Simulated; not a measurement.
# The crystal structure of InAs

InAs in the cubic space group Fm3̄m; a = 5.652 Å. Cell and atoms were relaxed with PBEsol.

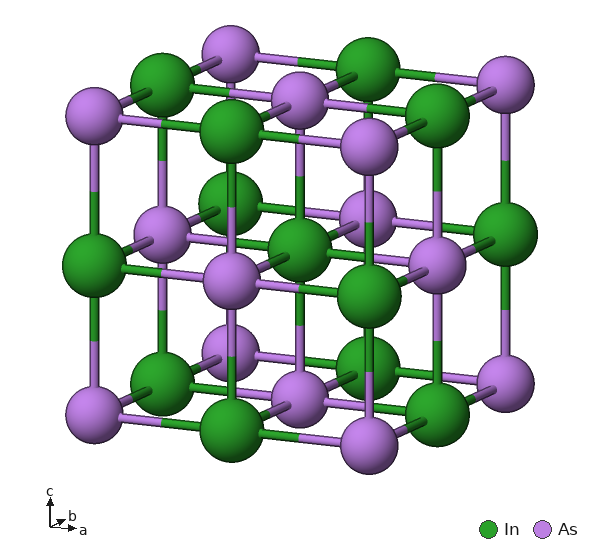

An atom on a face belongs half to this cell, one on an edge a quarter and one at a corner an eighth, since the neighbouring cells share it. That gives:

| element | place | drawn | share of each | atoms |
| --- | --- | --- | --- | --- |
| In | on an edge | 12 | 1/4 | 3 |
| In | inside | 1 | 1 | 1 |
| As | at a corner | 8 | 1/8 | 1 |
| As | on a face | 6 | 1/2 | 3 |

So the cell holds 4 In and 4 As, which is four formula units of InAs.

Its volume is 180.57 Å³ and the atoms in it weigh 758.96 u, so the density is 758.96 × 1.6605 / 180.57 = 6.98 g/cm³.

InAs normally takes another structure (F4̄3m).

Measured cost: 3.2 s on 4 threads of Arm Neoverse V2, shared host (cell relaxation, PBEsol, InAs, 2 atoms, k-mesh 12×12×12, cutoff 420 eV).
